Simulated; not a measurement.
**The vacancy V_Cl in ThCl4 (I4_1/amd) at charge −1**

Wanted: the geometry of V_Cl at charge −1 in ThCl4 (I4_1/amd), and the states that it brings. We take a cell of 40 host atoms with 1 Cl taken out.

Program: an electronic-structure code. Level of theory: plane-wave PAW DFT, PBEsol; relaxation and single points of a defect supercell at fixed charge in a uniform background. Results are calculated unless marked as measured.

## Step 1: The structure

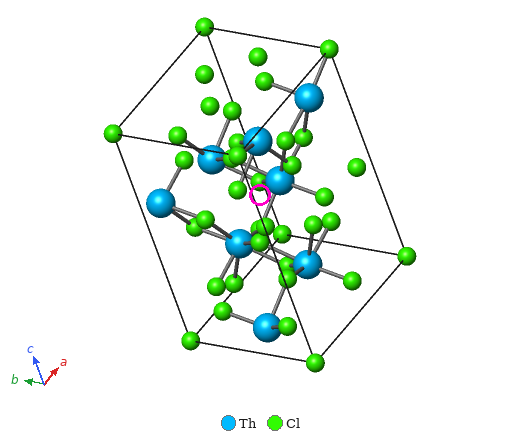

Start, viewed from a free direction; thorium blue, chlorine green. A ring marks the centre wherever it is empty. Bonds to atoms that aren't drawn are left out. Some periodic images of atoms are drawn too.

The cell holds 39 atoms: 8 Th and 31 Cl. Cell: a = 11.295 Å, b = 11.295 Å, c = 11.947 Å, α = 58.1°, β = 58.1°, γ = 63.9°. It derives from ThCl4 (space group I4_1/amd). Nearest the centre at fractional (0.621, 0.306, 0.694): Th7 at 2.71 Å, Th4 at 2.89 Å, Cl35 at 3.13 Å, Cl23 at 3.16 Å, Cl18 at 3.46 Å, Cl29 at 3.46 Å, Cl38 at 3.61 Å, Cl15 at 3.61 Å. The cell carries charge −1.

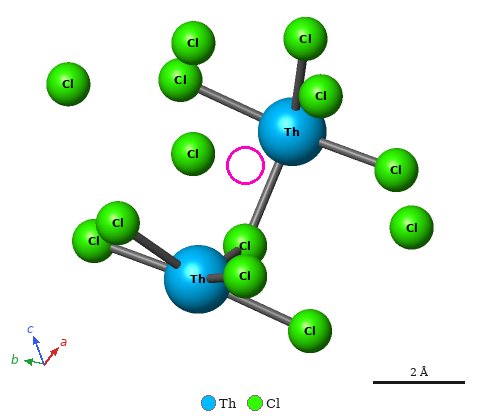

The atoms within 5 Å of the centre. A ring marks the centre wherever it is empty. Bonds to atoms that aren't drawn are left out.

Known beforehand: the electronic dielectric constant, (4.06, 4.06, 3.65), and the static one, (11.69, 11.69, 6.61), from a response run on this crystal (DFPT, PBEsol) at that run's own cell.

The cell's shortest repeat is 11.3 Å.

## Step 2: Geometry, PBEsol

Random displacements of about 0.08 Å break the site symmetry at the start, so that the relaxation can reach a distorted minimum if there is one. Forces are taken at the zone centre alone. The cell holds 1 electron more than the neutral one, with a uniform background that keeps it neutral on the whole.

qm1.relax/input.yaml reads:

```yaml
crystal:
  lattice:
    - [0.0, 8.44763865, 7.49706721]
    - [8.44763865, 0.0, 7.49706721]
    - [8.44763865, 8.44763865, 0.0]
  atoms:
    - { symbol: Th, position: [0.125, 0.625, 0.875] }
    - { symbol: Th, position: [0.375, 0.875, 0.125] }
    - { symbol: Th, position: [0.625, 0.125, 0.375] }
    - { symbol: Th, position: [0.875, 0.375, 0.625] }
    - { symbol: Th, position: [0.0, 0.0, 0.0] }
    - { symbol: Th, position: [0.25, 0.25, 0.25] }
    - { symbol: Th, position: [0.5, 0.5, 0.5] }
    - { symbol: Th, position: [0.75, 0.75, 0.75] }
    - { symbol: Cl, position: [0.12067919, 0.80618994, 0.19381006] }
    - { symbol: Cl, position: [0.37067919, 0.05618994, 0.44381006] }
    - { symbol: Cl, position: [0.87067919, 0.55618994, 0.94381006] }
    - { symbol: Cl, position: [0.24567919, 0.43118994, 0.75432081] }
    - { symbol: Cl, position: [0.49567919, 0.68118994, 0.00432081] }
    - { symbol: Cl, position: [0.74567919, 0.93118994, 0.25432081] }
    - { symbol: Cl, position: [0.99567919, 0.18118994, 0.50432081] }
    - { symbol: Cl, position: [0.12932081, 0.44381006, 0.37067919] }
    - { symbol: Cl, position: [0.37932081, 0.69381006, 0.62067919] }
    - { symbol: Cl, position: [0.62932081, 0.94381006, 0.87067919] }
    - { symbol: Cl, position: [0.87932081, 0.19381006, 0.12067919] }
    - { symbol: Cl, position: [0.00432081, 0.81881006, 0.68118994] }
    - { symbol: Cl, position: [0.25432081, 0.06881006, 0.93118994] }
    - { symbol: Cl, position: [0.50432081, 0.31881006, 0.18118994] }
    - { symbol: Cl, position: [0.75432081, 0.56881006, 0.43118994] }
    - { symbol: Cl, position: [0.06881006, 0.25432081, 0.74567919] }
    - { symbol: Cl, position: [0.31881006, 0.50432081, 0.99567919] }
    - { symbol: Cl, position: [0.56881006, 0.75432081, 0.24567919] }
    - { symbol: Cl, position: [0.81881006, 0.00432081, 0.49567919] }
    - { symbol: Cl, position: [0.19381006, 0.87932081, 0.80618994] }
    - { symbol: Cl, position: [0.44381006, 0.12932081, 0.05618994] }
    - { symbol: Cl, position: [0.69381006, 0.37932081, 0.30618994] }
    - { symbol: Cl, position: [0.94381006, 0.62932081, 0.55618994] }
    - { symbol: Cl, position: [0.05618994, 0.37067919, 0.12932081] }
    - { symbol: Cl, position: [0.30618994, 0.62067919, 0.37932081] }
    - { symbol: Cl, position: [0.55618994, 0.87067919, 0.62932081] }
    - { symbol: Cl, position: [0.80618994, 0.12067919, 0.87932081] }
    - { symbol: Cl, position: [0.18118994, 0.99567919, 0.31881006] }
    - { symbol: Cl, position: [0.43118994, 0.24567919, 0.56881006] }
    - { symbol: Cl, position: [0.68118994, 0.49567919, 0.81881006] }
    - { symbol: Cl, position: [0.93118994, 0.74567919, 0.06881006] }
  host:
    repeats: [1, 1, 1]
    atoms:
      - { symbol: Th, position: [0.125, 0.625, 0.875] }
      - { symbol: Th, position: [0.375, 0.875, 0.125] }
      # ... 38 more atoms of the perfect host
total_charge: -1
basis:
  ecutwfc: 420
  xc_grid: 2
hamiltonian:
  xc: pbesol
kpoints:
  mp_grid: { grid: [1, 1, 1] }
scf:
  occupations: { method: fixed }
  max_iter: 60
output:
  forces: true
  charged_corrections:
    epsilon: [4.06, 4.06, 3.65]
    static_epsilon: [11.69, 11.69, 6.61]
    defect_position: [0.620679, 0.30619, 0.69381]
relax:
  f_tol: 0.03
  max_steps: 80
  random_displacement: { amplitude: 0.08, seed: 7000 }
checkpoint:
  write: "../qm1.relax.run"
  compress: false
  write_wavefunctions: true
  write_every: 100000
```

The run is started by

```bash
$ dft run input.yaml --threads 4 --pin off --max-ram 7536MiB --backend cpu --events-out ev --progress --plain --runs-dir out
```

Numbers of over 12 decimals in the logs are rounded to 6 here.

Output:

```text
[... repeated set-up lines and file paths are left out, and long positions are rounded to six places ...]
Engine: dft, aarch64-unknown-linux-gnu
Pseudopotentials: kind: paw
Pseudopotential: Th, paw, valence charge 12, recommended cutoff 420 eV (normal), Th.paw
Pseudopotential: Cl, paw, valence charge 7, recommended cutoff 420 eV (normal), Cl.paw
Functional definition: PBEsol
  exchange = pbesol_x
  correlation = pbesol_c
Crystal: 39 atoms, lattice volume = 1070.020 Å³
Basis set: ecut = 420 eV, 20853 PW (Γ), exchange–correlation on 160×160×160 points (8 copies of the dense FFT grid, shifted against one another)
Bands: 196, of which v1, the nominal top of the filled ones, is band 157 counted from 1 (156 counted from 0)
Symmetry: 1 space group operations
k-points: 1
Non-local potential: Th, projectors of the file, l = 0: 3, l = 1: 2, l = 2: 2, l = 3: 3
Non-local potential: Cl, projectors of the file, l = 0: 2, l = 1: 2, l = 2: 2
PAW form: soft (Blöchl's): semilocal exchange-correlation on the pseudo side does not see the compensation charge
PAW frozen core: Th, regenerated for the run's functional, and the local potential with it (the file was generated under x = pbe(κ = 0.804, μ = 0.219515), c = pbe(β = 0.066725))
PAW frozen core: Cl, regenerated for the run's functional, and the local potential with it (the file was generated under x = pbe(κ = 0.804, μ = 0.219515), c = pbe(β = 0.066725))
PAW one-centre angular grid: Th, 590 points (default); XC on 64 Gauss nodes
PAW one-centre angular grid: Cl, 110 points (default); XC on 64 Gauss nodes
Initial density: superposition of atomic densities (neutral atoms scaled as one to the charged cell's electrons: chi_scale 0, normalization atom), corrected by the library's trained network
Initial wavefunctions: pseudopotential atomic-orbital guess
Functional: x = pbesol(κ = 0.804, μ = 0.123457), c = pbesol(β = 0.046)
SCF iter   1: F=—  HF=-137409.284165 eV  |F-HF|=—  |Δ(HF+E_count)|=         —  Δρ=1.25e-2  dr2=6.67e0  ethr=1.77e-3  ⟨swp⟩=5.0  Hψ=625  notcnv=0  defer=30
preconditioner: auto → Resta (q_TF=auto, 2.224 Å⁻¹)  ε∞=4.6  [insulator: Δε(μ)=0.646 eV  Ē_g=10.287 eV  n_scr=188 (ndim 8)  ℏωp=19.6 eV  f_vac=0.070  ε∞_Penn≈4.6]
SCF iter   2: F=—  HF=-137408.188436 eV  |F-HF|=—  |Δ(HF+E_count)|=    1.10e0  Δρ=6.52e-3  dr2=1.32e0  ethr=1.77e-3  ⟨swp⟩=3.0  Hψ=386  notcnv=0  defer=27
SCF iter   3: F=—  HF=-137407.974641 eV  |F-HF|=—  |Δ(HF+E_count)|=   2.14e-1  Δρ=3.24e-3  dr2=2.63e-1  ethr=4.20e-4  ⟨swp⟩=3.0  Hψ=373  notcnv=0  defer=35
SCF iter   4: F=—  HF=-137407.962561 eV  |F-HF|=—  |Δ(HF+E_count)|=   1.21e-2  Δρ=3.01e-3  dr2=3.63e-1  ethr=8.39e-5  ⟨swp⟩=5.0  Hψ=602  notcnv=0  defer=36
SCF iter   5: F=—  HF=-137407.938246 eV  |F-HF|=—  |Δ(HF+E_count)|=   2.43e-2  Δρ=3.24e-3  dr2=3.73e-1  ethr=8.39e-5  ⟨swp⟩=4.0  Hψ=444  notcnv=0  defer=37
SCF iter   6: F=—  HF=-137407.939089 eV  |F-HF|=—  |Δ(HF+E_count)|=   8.42e-4  Δρ=1.79e-3  dr2=9.00e-2  ethr=8.39e-5  ⟨swp⟩=4.0  Hψ=195  notcnv=0  defer=37
SCF iter   7: F=—  HF=-137407.938721 eV  |F-HF|=—  |Δ(HF+E_count)|=   3.67e-4  Δρ=1.59e-3  dr2=9.83e-2  ethr=2.86e-5  ⟨swp⟩=3.0  Hψ=186  notcnv=0  defer=37
SCF iter   8: F=—  HF=-137407.937257 eV  |F-HF|=—  |Δ(HF+E_count)|=   1.46e-3  Δρ=1.37e-3  dr2=7.18e-2  ethr=2.86e-5  ⟨swp⟩=2.0  Hψ=184  notcnv=0  defer=37
SCF iter   9: F=—  HF=-137407.933626 eV  |F-HF|=—  |Δ(HF+E_count)|=   3.63e-3  Δρ=9.74e-4  dr2=3.14e-2  ethr=2.29e-5  ⟨swp⟩=2.0  Hψ=212  notcnv=0  defer=37
SCF iter  10: F=—  HF=-137407.931740 eV  |F-HF|=—  |Δ(HF+E_count)|=   1.89e-3  Δρ=3.76e-4  dr2=3.71e-3  ethr=9.98e-6  ⟨swp⟩=3.0  Hψ=186  notcnv=0  defer=37
SCF iter  11: F=—  HF=-137407.933261 eV  |F-HF|=—  |Δ(HF+E_count)|=   1.52e-3  Δρ=2.88e-4  dr2=2.56e-3  ethr=1.18e-6  ⟨swp⟩=4.0  Hψ=204  notcnv=0  defer=37
SCF iter  12: F=—  HF=-137407.933230 eV  |F-HF|=—  |Δ(HF+E_count)|=   3.07e-5  Δρ=2.49e-4  dr2=1.91e-3  ethr=8.15e-7  ⟨swp⟩=2.0  Hψ=184  notcnv=0  defer=37
SCF iter  13: F=—  HF=-137407.933134 eV  |F-HF|=—  |Δ(HF+E_count)|=   9.67e-5  Δρ=5.81e-5  dr2=8.81e-5  ethr=6.09e-7  ⟨swp⟩=2.0  Hψ=184  notcnv=0  defer=37
SCF iter  14: F=-137407.933127 eV  HF=-137407.933130 eV  |F-HF|=3.12e-6  |Δ(HF+E_count)|=   3.33e-6  Δρ=1.78e-5  dr2=9.01e-6  ethr=7.17e-9  ⟨swp⟩=5.0  Hψ=637  notcnv=0
SCF 1 converged in 14 iterations: F = -137407.933127 eV  dr2 = 9.01e-6
  greatest PAW one-centre occupation: 0.980 electrons in one spin orbital (limit 2), on the Th atom at site 4 (counted from 0), in its partial waves of l = 0
relax step   1: F+E_penalty+E_count = -137407.93312723 eV  Δ(F+E_penalty+E_count) = +0.000e0 eV  max|allowed force component| = 1.383e0 eV/Å  Δτ_max = 0.0000 Å  (14 SCF iters, dr2 threshold 2.25e-5 eV, accepted)
[... the SCF cycles and remarks between the steps are left out from here to the last step ...]
relax step   2: F+E_penalty+E_count = -137408.53300655 eV  Δ(F+E_penalty+E_count) = -5.999e-1 eV  max|allowed force component| = 8.826e-1 eV/Å  Δτ_max = 0.1989 Å  (15 SCF iters, dr2 threshold 1.00e-4 eV, accepted)
relax step   3: F+E_penalty+E_count = -137408.82120238 eV  Δ(F+E_penalty+E_count) = -2.882e-1 eV  max|allowed force component| = 5.544e-2 eV/Å  Δτ_max = 0.0904 Å  (10 SCF iters, dr2 threshold 4.87e-5 eV, accepted)
relax step   4: F+E_penalty+E_count = -137408.83847014 eV  Δ(F+E_penalty+E_count) = -1.727e-2 eV  max|allowed force component| = 1.169e-1 eV/Å  Δτ_max = 0.1597 Å  (14 SCF iters, accepted)
relax step   5: F+E_penalty+E_count = -137408.84708308 eV  Δ(F+E_penalty+E_count) = -8.613e-3 eV  max|allowed force component| = 4.951e-2 eV/Å  Δτ_max = 0.0541 Å  (12 SCF iters, accepted)
relax step   6: F+E_penalty+E_count = -137408.85236164 eV  Δ(F+E_penalty+E_count) = -5.279e-3 eV  max|allowed force component| = 1.604e-2 eV/Å  Δτ_max = 0.0549 Å  (12 SCF iters, accepted)
SCF iter   1: F=—  HF=-137408.852048 eV  |F-HF|=—  |Δ(HF+E_count)|=         —  Δρ=7.06e-4  dr2=4.05e-3  ethr=3.93e-5  ⟨swp⟩=5.0  Hψ=443  notcnv=0  defer=37
SCF iter   2: F=—  HF=-137408.851737 eV  |F-HF|=—  |Δ(HF+E_count)|=   3.11e-4  Δρ=3.79e-4  dr2=1.64e-3  ethr=1.29e-6  ⟨swp⟩=5.0  Hψ=278  notcnv=0  defer=37
SCF iter   3: F=—  HF=-137408.851969 eV  |F-HF|=—  |Δ(HF+E_count)|=   2.31e-4  Δρ=3.93e-4  dr2=5.01e-3  ethr=5.21e-7  ⟨swp⟩=5.0  Hψ=347  notcnv=0  defer=37  recentre
SCF iter   4: F=—  HF=-137408.851741 eV  |F-HF|=—  |Δ(HF+E_count)|=   2.27e-4  Δρ=1.34e-4  dr2=5.10e-4  ethr=5.21e-7  ⟨swp⟩=5.0  Hψ=189  notcnv=0  defer=37
SCF iter   5: F=—  HF=-137408.851743 eV  |F-HF|=—  |Δ(HF+E_count)|=   1.61e-6  Δρ=6.42e-5  dr2=9.03e-5  ethr=1.62e-7  ⟨swp⟩=4.0  Hψ=184  notcnv=0  defer=37
[...]
SCF iter   9: F=—  HF=-137408.853191 eV  |F-HF|=—  |Δ(HF+E_count)|=   2.61e-7  Δρ=4.34e-6  dr2=4.25e-7  ethr=3.35e-10  ⟨swp⟩=5.0  Hψ=335  notcnv=0  defer=30
SCF iter  10: F=—  HF=-137408.853191 eV  |F-HF|=—  |Δ(HF+E_count)|=   9.58e-8  Δρ=2.90e-6  dr2=2.34e-7  ethr=1.35e-10  ⟨swp⟩=5.0  Hψ=262  notcnv=0  defer=29
SCF iter  11: F=—  HF=-137408.853191 eV  |F-HF|=—  |Δ(HF+E_count)|=   6.90e-9  Δρ=2.13e-6  dr2=1.23e-7  ethr=7.44e-11  ⟨swp⟩=5.0  Hψ=183  notcnv=0  defer=29
SCF iter  12: F=-137408.853191 eV  HF=-137408.853191 eV  |F-HF|=3.78e-10  |Δ(HF+E_count)|=  9.02e-10  Δρ=9.73e-7  dr2=1.63e-8  ethr=3.18e-11  ⟨swp⟩=9.0  Hψ=520  notcnv=0
SCF 7 converged in 12 iterations: F = -137408.853191 eV  dr2 = 1.63e-8
relax step   7: F+E_penalty+E_count = -137408.85319120 eV  Δ(F+E_penalty+E_count) = -8.296e-4 eV  max|allowed force component| = 1.319e-2 eV/Å  Δτ_max = 0.0359 Å  (12 SCF iters, accepted)
NSCF: frozen V_eff on 1 k-points
the band table was solved once a step of the walk had ended and its energy, with any forces and stress, was formed, with the checks that follow a solve (953 applications of the Hamiltonian). They found nothing against the state; [...]
SCF converged after 12 iterations
Free energy (F): -137408.853191 eV
Harris-Foulkes:  -137408.853191 eV  (|F-HF|=3.78e-10)
Internal energy: -137408.853191 eV  (E = F + TS)
E sigma→0 (E₀):  -137408.853191 eV
Fermi energy:    7.832685 eV
--- Per-component energies (eV) ---
  E_band       = -1260.379460
  E_kinetic    = 6809.400526
  E_local      = -12703.199375  (includes V_loc(G=0)·N_el)
  E_nonlocal   = 2189.273517
  E_hartree    = 3969.923182
  E_xc         = -6380.255217
  E_vxc        = -5193.283151  (∫ρ·V_xc dr)
  E_paw        = -114891.029233  (= ΣΔE_a)
  E_vpaw       = -302.420469  (= ΣTr[D̂ρ^β])
  E_aug_tail   = 0.002914  (compensation charges beyond the density's cutoff)
  E_ewald      = -16406.499529
  E_core_change = 3.530024  (= ΣΔE_core)
  E_smearing   = -0.000000  (= −TS)
  E_closure    = 0.000000  (closes the sum)
  E_deformation_potential = -12.043554  (in the stress; not in F)
  Σ components = -137408.853191   (vs F -137408.853191, Δ=0.00e0)
--- Forces (eV/Å), atoms counted from 1 ---
  atom   1  Th     0.00850660     0.00252381    -0.01077122
  atom   2  Th     0.00120070     0.00016447     0.00336637
  atom   3  Th    -0.00730710     0.00212890    -0.00668022
  atom   4  Th    -0.00052734    -0.00054366     0.00345782
  atom   5  Th     0.00037158     0.00124582     0.00048538
  atom   6  Th     0.01064523     0.00406781     0.00268490
  atom   7  Th     0.00076573    -0.01011919    -0.00862736
  atom   8  Th    -0.01318995     0.00077386     0.00319563
  atom   9  Cl     0.00037386    -0.00916234    -0.00728379
  atom  10  Cl     0.00095510     0.00766927     0.00851375
  atom  11  Cl    -0.00019881     0.00732063     0.00964663
  atom  12  Cl    -0.00251941    -0.00007544     0.00635948
  atom  13  Cl     0.00099008    -0.00460004     0.00084596
  atom  14  Cl     0.00773194    -0.00190218     0.00022811
  atom  15  Cl     0.00251679    -0.00471671     0.00217671
  atom  16  Cl     0.00105647     0.00042753    -0.00169968
  atom  17  Cl    -0.00271516    -0.00288206    -0.00505652
  atom  18  Cl     0.00365867     0.00061605     0.00175132
  atom  19  Cl    -0.00532564    -0.00873295     0.00258358
  atom  20  Cl     0.00101558     0.00158706     0.00329042
  atom  21  Cl    -0.00013359     0.00696351     0.00105211
  atom  22  Cl    -0.00006717     0.00180286     0.00248756
  atom  23  Cl     0.00027951     0.00655146     0.00589924
  atom  24  Cl     0.00032683    -0.00306516     0.00297932
  atom  25  Cl    -0.00393656     0.00634067    -0.00778561
  atom  26  Cl    -0.00099965     0.00180151    -0.00677036
  atom  27  Cl     0.00497517     0.00796488    -0.01076953
  atom  28  Cl     0.00646179    -0.00822212     0.00181371
  atom  29  Cl    -0.00387666    -0.00098359    -0.00149251
  atom  30  Cl    -0.00080985    -0.00253484    -0.00637453
  atom  31  Cl    -0.00068240    -0.00049269    -0.00074506
  atom  32  Cl    -0.00463908     0.00504412    -0.00066628
  atom  33  Cl     0.00012870     0.00112080     0.00401573
  atom  34  Cl     0.00301508     0.00582553    -0.00026733
  atom  35  Cl     0.00045047    -0.00130550    -0.00270056
  atom  36  Cl    -0.00175190    -0.00465549     0.00160483
  atom  37  Cl     0.00413109    -0.00094808     0.00771506
  atom  38  Cl    -0.00145602    -0.00446453     0.00209693
  atom  39  Cl    -0.00942320    -0.00255242    -0.00057422
  max |Σ_I F_I| component: 1.84e-5 eV/Å
--- Charged-cell corrections in eV (Makov–Payne, q = -1.000 e, ε = [11.690, 11.690, 6.610]) ---
  F (periodic)     = -137408.853191  (uncorrected; the corrections below are reported, never added to it)
  E_corr1          = +0.210126  (monopole, q²α_M/2ε̄L, of the cell on which ε is isotropic)
  F Makov-Payne    = -137408.643065  (F + E_corr1; no measured alignment; for a localised charge, not one spread in a band: unchecked)
  no potential alignment in this run, which stands beside a crystal: run the host's input off dft write-host-input, and read the two finished runs by dft place-levels (neither reads a slab, a wire or a sheet, whose cell leaves a vacuum)
--- Band table (eV) ---
  k-point 0: bands = ["-33.8597", "-33.8298", "-33.8288", "-33.7628", [... 188 left out ...] "8.3564", "8.3817", "8.4024", "8.4126"]
--- Relaxed structure (7 steps of the walk, 7 accepted, 0 SCFs on fresh bases) ---
  F+E_penalty+E_count = -137408.85319120 eV   max|allowed force component| = 1.319e-2 eV/Å
  atoms:
    - { symbol: Th, position: [0.127855, 0.624858, 0.872397] }
    - { symbol: Th, position: [0.374146, 0.875736, 0.124366] }
    - { symbol: Th, position: [0.624922, 0.127691, 0.375329] }
    - { symbol: Th, position: [0.878380, 0.376633, 0.623462] }
    - { symbol: Th, position: [-0.005992, -0.001035, 0.001169] }
    - { symbol: Th, position: [0.248814, 0.251026, 0.250424] }
    - { symbol: Th, position: [0.508059, 0.497713, 0.502428] }
    - { symbol: Th, position: [0.750174, 0.749641, 0.749134] }
    - { symbol: Cl, position: [0.119510, 0.804896, 0.195076] }
    - { symbol: Cl, position: [0.358270, 0.073301, 0.457407] }
    - { symbol: Cl, position: [0.888862, 0.542692, 0.926849] }
    - { symbol: Cl, position: [0.269954, 0.414802, 0.768792] }
    - { symbol: Cl, position: [0.506054, 0.671842, 0.012845] }
    - { symbol: Cl, position: [0.740645, 0.932569, 0.254732] }
    - { symbol: Cl, position: [0.988836, 0.187462, 0.499050] }
    - { symbol: Cl, position: [0.133865, 0.444325, 0.368872] }
    - { symbol: Cl, position: [0.367778, 0.707472, 0.608090] }
    - { symbol: Cl, position: [0.618352, 0.956236, 0.858423] }
    - { symbol: Cl, position: [0.883196, 0.189187, 0.124289] }
    - { symbol: Cl, position: [-0.008924, 0.830493, 0.693497] }
    - { symbol: Cl, position: [0.248803, 0.066631, 0.933728] }
    - { symbol: Cl, position: [0.514977, 0.306600, 0.169614] }
    - { symbol: Cl, position: [0.750880, 0.564950, 0.435061] }
    - { symbol: Cl, position: [0.069940, 0.250800, 0.749153] }
    - { symbol: Cl, position: [0.313102, 0.511601, 1.000520] }
    - { symbol: Cl, position: [0.568603, 0.758413, 0.241949] }
    - { symbol: Cl, position: [0.825243, -0.000489, 0.488325] }
    - { symbol: Cl, position: [0.196608, 0.875833, 0.810965] }
    - { symbol: Cl, position: [0.433091, 0.141631, 0.043935] }
    - { symbol: Cl, position: [0.683026, 0.392206, 0.292611] }
    - { symbol: Cl, position: [0.947025, 0.631125, 0.555877] }
    - { symbol: Cl, position: [0.051587, 0.374833, 0.132588] }
    - { symbol: Cl, position: [0.311451, 0.616959, 0.383125] }
    - { symbol: Cl, position: [0.558758, 0.867609, 0.625473] }
    - { symbol: Cl, position: [0.799856, 0.127683, 0.872383] }
    - { symbol: Cl, position: [0.190528, 0.987362, 0.328159] }
    - { symbol: Cl, position: [0.453743, 0.231065, 0.585562] }
    - { symbol: Cl, position: [0.675233, 0.501070, 0.812600] }
    - { symbol: Cl, position: [0.927780, 0.745498, 0.067507] }
```

The job ended after 49 s (4 threads of Arm Neoverse V1, shared host; peak memory 1.1 GiB).

(Part 1 of 2 ends here.)

[Logs are printed without paths, hosts, clocks, repeated set-up lines and the standing remarks that a program may print on its own settings, such as how far it seeks lower states.]

[Hosts, paths, dates, database ids (printed as entryN), source tags and the programs' standing remarks are cut or masked in the printed files.]

[A defect's name tells the site on which it was built; relaxed atoms can leave that site.]

[For some hosts the program warned that the k-mesh of the response run may be too coarse for force constants and the static dielectric constant; such warnings are not shown here.]
